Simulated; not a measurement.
# BeAs+ (triplet): the correlation ladder at distance As1–Be2 = 4.563 Å, cc-pVDZ, part 2 of 2

Gaussian basis; cc-pVDZ, core rule «outside noble gas», up to 15 orbitals frozen. Earlier steps stand in the parts before.

## Step 11: CASSCF and MRCISD+Q, 6 electrons in 8 orbitals

in.yaml reads:

```yaml
crystal:
  periodic: [false, false, false]
  atoms:
    - {symbol: As, position_ang: [0.000000, 0.000000, 0.000000]}
    - {symbol: Be, position_ang: [0.000000, 0.000000, 4.563000]}
basis:
  gaussian: {orbitals: cc-pVDZ}
total_charge: 1
magnetization: {spin_polarized: false, initial_magnetization: 2}
correlation: {method: fic_mrcisd_q, electrons: outside_noble_gas, active_space: {window: {electrons: 6, orbitals: 8}, shells: [{species: As, l: s, shell: 4}, {species: As, l: p, shell: 4}, {species: Be, l: s, shell: 2}, {species: Be, l: p, shell: 2}]}}
```

On the command line:

```
$ dft run in.yaml --threads 1 --pin off --events-out ev --progress --plain --max-ram 2393MiB
```

Output, shortened:

```text
Functional definition: HF
  name "HF"
  cite "Fock, Z. Phys. 61, 126 (1930) doi:10.1007/BF01340294"
  parent pbe
[...]
734 factors; integrals over basis functions are off by at most 1.4e-7 eV
[...]
mean field -61182.09207946 eV, -2248.4004132085 hartree, gradient 9.5e-6 eV, S^2 2.000000; 12 other end points of the search recorded, 0 dependent functions left out
[...]
contracted CI cycle   6: correlation -1.52861863 eV, -0.0561756983 hartree, residual 8.30e-3 eV
contracted CI cycle   7: correlation -1.52862033 eV, -0.0561757610 hartree, residual 2.20e-3 eV
contracted CI cycle   8: correlation -1.52862044 eV, -0.0561757652 hartree, residual 6.06e-4 eV
state -61183.47837772 eV, -2248.4513587300 hartree; corrected -61185.07494567 eV, -2248.5100315201 hartree
Total energy: -61185.07494567 eV, -2248.5100315201 hartree
Checks for a lower state left out: starts, orbital_swaps
```

It took 4.2 s on 1 thread of Arm Neoverse V2, shared host.

From the report: 776 determinants; active occupations 1.97, 1.81, 1.00, 1.00, 0.08, 0.05, 0.05, 0.03.

## Step 12: CASSCF and NEVPT4(SD), 6 electrons in 8 orbitals

in.yaml reads:

```yaml
crystal:
  periodic: [false, false, false]
  atoms:
    - {symbol: As, position_ang: [0.000000, 0.000000, 0.000000]}
    - {symbol: Be, position_ang: [0.000000, 0.000000, 4.563000]}
basis:
  gaussian: {orbitals: cc-pVDZ}
total_charge: 1
magnetization: {spin_polarized: false, initial_magnetization: 2}
correlation: {method: fic_nevpt4_sd, electrons: outside_noble_gas, active_space: {window: {electrons: 6, orbitals: 8}, shells: [{species: As, l: s, shell: 4}, {species: As, l: p, shell: 4}, {species: Be, l: s, shell: 2}, {species: Be, l: p, shell: 2}]}}
```

Same command.

Output, shortened:

```text
Functional definition: HF
  name "HF"
  cite "Fock, Z. Phys. 61, 126 (1930) doi:10.1007/BF01340294"
  parent pbe
[...]
734 factors; integrals over basis functions are off by at most 1.4e-7 eV
[...]
mean field -61182.09207946 eV, -2248.4004132085 hartree, gradient 9.5e-6 eV, S^2 2.000000; 12 other end points of the search recorded, 0 dependent functions left out
reference -61182.09207946 eV, -2248.4004132085 hartree; 19, 17 occupied and 22, 24 virtual orbitals, 734 factors
state -61183.47837772 eV, -2248.4513587300 hartree
state -61183.47837772 eV, -2248.4513587300 hartree; corrected -61185.03541985 eV, -2248.5085789729 hartree
Total energy: -61185.03541985 eV, -2248.5085789729 hartree
Checks for a lower state left out: starts, orbital_swaps
```

It took 4.1 s on 1 thread of Arm Neoverse V2, shared host.

From the report: 776 determinants; active occupations 1.97, 1.81, 1.00, 1.00, 0.08, 0.05, 0.05, 0.03.

## Step 13: CASSCF and NEVPT2, 6 electrons in 8 orbitals

in.yaml reads:

```yaml
crystal:
  periodic: [false, false, false]
  atoms:
    - {symbol: As, position_ang: [0.000000, 0.000000, 0.000000]}
    - {symbol: Be, position_ang: [0.000000, 0.000000, 4.563000]}
basis:
  gaussian: {orbitals: cc-pVDZ}
total_charge: 1
magnetization: {spin_polarized: false, initial_magnetization: 2}
correlation: {method: sc_nevpt2, electrons: outside_noble_gas, active_space: {window: {electrons: 6, orbitals: 8}, shells: [{species: As, l: s, shell: 4}, {species: As, l: p, shell: 4}, {species: Be, l: s, shell: 2}, {species: Be, l: p, shell: 2}]}}
```

The command is unchanged.

Output, shortened:

```text
Functional definition: HF
  name "HF"
  cite "Fock, Z. Phys. 61, 126 (1930) doi:10.1007/BF01340294"
  parent pbe
[...]
734 factors; integrals over basis functions are off by at most 1.4e-7 eV
[...]
mean field -61182.09207946 eV, -2248.4004132085 hartree, gradient 9.5e-6 eV, S^2 2.000000; 12 other end points of the search recorded, 0 dependent functions left out
reference -61182.09207946 eV, -2248.4004132085 hartree; 19, 17 occupied and 22, 24 virtual orbitals, 734 factors
state -61183.47837772 eV, -2248.4513587300 hartree
state -61183.47837772 eV, -2248.4513587300 hartree; corrected -61184.68067782 eV, -2248.4955424437 hartree
Total energy: -61184.68067782 eV, -2248.4955424437 hartree
Checks for a lower state left out: starts, orbital_swaps
```

Run time: 3.5 s. Hardware: 1 thread of Arm Neoverse V2, shared host.

From the report: 776 determinants; active occupations 1.97, 1.81, 1.00, 1.00, 0.08, 0.05, 0.05, 0.03.

## Step 14: Full CI

in.yaml reads:

```yaml
crystal:
  periodic: [false, false, false]
  atoms:
    - {symbol: As, position_ang: [0.000000, 0.000000, 0.000000]}
    - {symbol: Be, position_ang: [0.000000, 0.000000, 4.563000]}
basis:
  gaussian: {orbitals: cc-pVDZ}
total_charge: 1
magnetization: {spin_polarized: false, initial_magnetization: 2}
correlation: {method: fci, electrons: outside_noble_gas}
```

The command is unchanged.

Output, shortened:

```text
Functional definition: HF
  name "HF"
  cite "Fock, Z. Phys. 61, 126 (1930) doi:10.1007/BF01340294"
  parent pbe
[...]
734 factors; integrals over basis functions are off by at most 1.4e-7 eV
[...]
mean field -61182.09207946 eV, -2248.4004132085 hartree, gradient 9.5e-6 eV, S^2 2.000000; 12 other end points of the search recorded, 0 dependent functions left out
[...]
unrestricted determinant -61182.50052142 eV, -2248.4154231738 hartree, S^2 2.9488
15 core orbitals not correlated: weight in the atoms' cores, before any rotation towards them, 1.000 or more for the frozen orbitals, at most 0.000 for the correlated occupied ones
reference -61182.09207946 eV, -2248.4004132085 hartree; 4, 2 occupied and 22, 24 virtual orbitals, 734 factors
state -61185.36257852 eV, -2248.5206018324 hartree
Total energy: -61185.36257852 eV, -2248.5206018324 hartree
```

Run time: 15 s. Hardware: 1 thread of Arm Neoverse V2, shared host; peak memory 0.25 GiB.

From the report: 1,689,344 determinants, symmetry A2.

## Step 15: How many determinants matter

Natural occupations of the FCI state about the gap (report; correlated orbitals 1 to 10): 1.948, 1.489, 0.991, 0.991, 0.477, 0.015, 0.011, 0.011, 0.010, 0.010. The count of effectively unpaired electrons, Σ n²(2 − n)², is 3.12; a single determinant of this spin has 2.

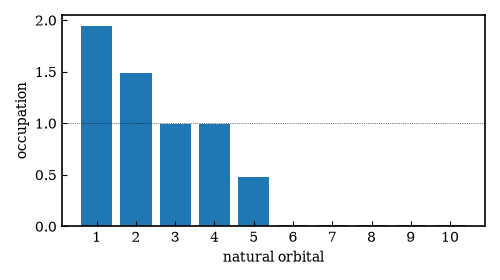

Natural occupations of the FCI state.

## Step 16: All levels against the top one

The yardstick is full CI for this spin, exact in this basis with these frozen cores. Rows without a time come out of other runs: HF, MP2 and CCSD of CCSD(T), CCSDT of CCSDT(Q), CASSCF and MRCISD of the multireference runs.

Differences are taken before rounding.

| method | energy from the lowest RHF (kJ/mol) | from FCI (kJ/mol) | time |
| --- | --- | --- | --- |
| RHF | 0.0 | +315.6 |  |
| UHF | -119.9 | +195.7 |  |
| RMP2 | -202.7 | +112.9 |  |
| UMP2 | -265.9 | +49.7 |  |
| CISD | -275.5 | +40.0 | 1.9 s |
| RCCSD | -305.6 | +9.9 |  |
| UCCSD | -309.7 | +5.8 |  |
| RCCSD(T) | -312.3 | +3.3 | 7.5 s |
| UCCSD(T) | -313.0 | +2.5 | 7.5 s |
| BCCD(T) | -311.8 | +3.7 | 7.5 s |
| RCCSDT | -314.5 | +1.0 |  |
| UCCSDT | -316.0 | -0.5 |  |
| RCCSDT(Q) | -315.8 | -0.2 | 11 s |
| UCCSDT(Q) | -316.5 | -0.9 | 19 s |
| CASSCF pair | -118.9 | +196.7 |  |
| NEVPT2 pair | -269.2 | +46.4 | 1.8 s |
| MRCISD pair | -303.8 | +11.7 |  |
| MRCISD+Q pair | -313.3 | +2.2 | 2 s |
| FCI | -315.6 | 0 | 15 s |

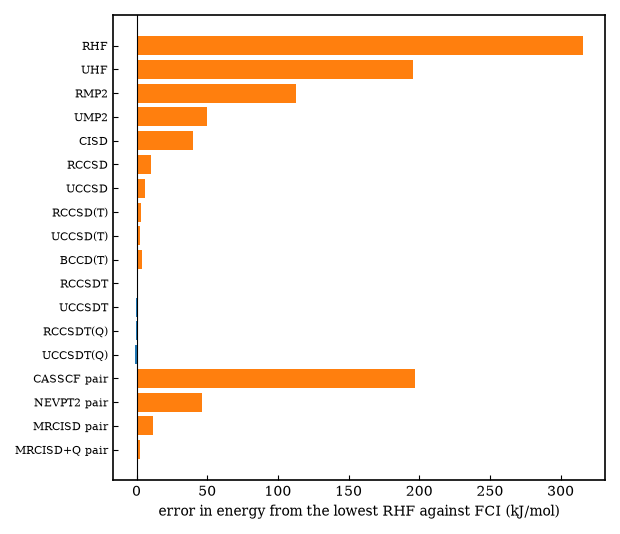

Deviations from FCI, method by method.

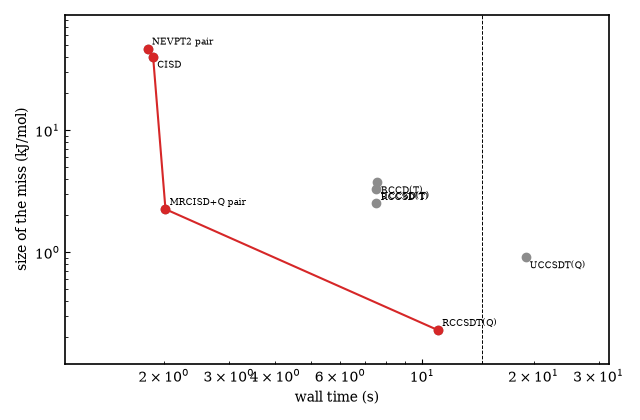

Accuracy for the time spent; red marks the levels that beat every quicker one drawn (of those quicker than the yardstick), and the dashed line is the time of FCI. Times are from a shared host.

Left out of the table: CASSCF valence, NEVPT2 valence, NEVPT4(SD) valence, MRCISD valence, MRCISD+Q valence (the active space lost an orbital or holds another state than full CI finds).

## Step 17: Results

The summary covers parts 1 to 2.

```
                         quantity                                                                             value
         FCI below the RHF energy                                                                        -3.2705 eV
                    RMP2 from FCI                                                                     +112.9 kJ/mol
                    UMP2 from FCI                                                                      +49.7 kJ/mol
                   RCCSD from FCI                                                                       +9.9 kJ/mol
                RCCSD(T) from FCI                                                                       +3.3 kJ/mol
                UCCSD(T) from FCI                                                                       +2.5 kJ/mol
               RCCSDT(Q) from FCI                                                                       -0.2 kJ/mol
               UCCSDT(Q) from FCI                                                                       -0.9 kJ/mol
             NEVPT2 pair from FCI                                                                      +46.4 kJ/mol
           MRCISD+Q pair from FCI                                                                       +2.2 kJ/mol
levels within 1 kcal/mol (43 meV)  RCCSD(T), UCCSD(T), BCCD(T), RCCSDT, UCCSDT, RCCSDT(Q), UCCSDT(Q), MRCISD+Q pair
                    T1 diagnostic                                                                             0.282
   effectively unpaired electrons                                                                              3.12
```

In words: RCCSD(T) misses by +3.3 kJ/mol, 1.0 % of the correlation energy. UCCSDT, RCCSDT(Q), UCCSDT(Q) fall below full CI: unrestricted runs freeze a spin-polarised core, another one than full CI's, and coupled cluster isn't variational. With 3.1 effectively unpaired electrons against 2 the state is strongly multireference. Coupled cluster on one determinant still stays close here. Of the multireference levels listed MRCISD+Q pair comes nearest in total energy (+2.2 kJ/mol), which doesn't show that its space is the better one. These misses are within one basis, not against nature; the frozen cores of restricted and unrestricted runs differ, which can shift their rows.

RCCSDT(Q) reaches 0.2 kJ/mol from the reference in 11 s, where FCI took 15 s; the quickest level in the cost chart, NEVPT2 pair, takes 1.8 s and misses by 46.4 kJ/mol.
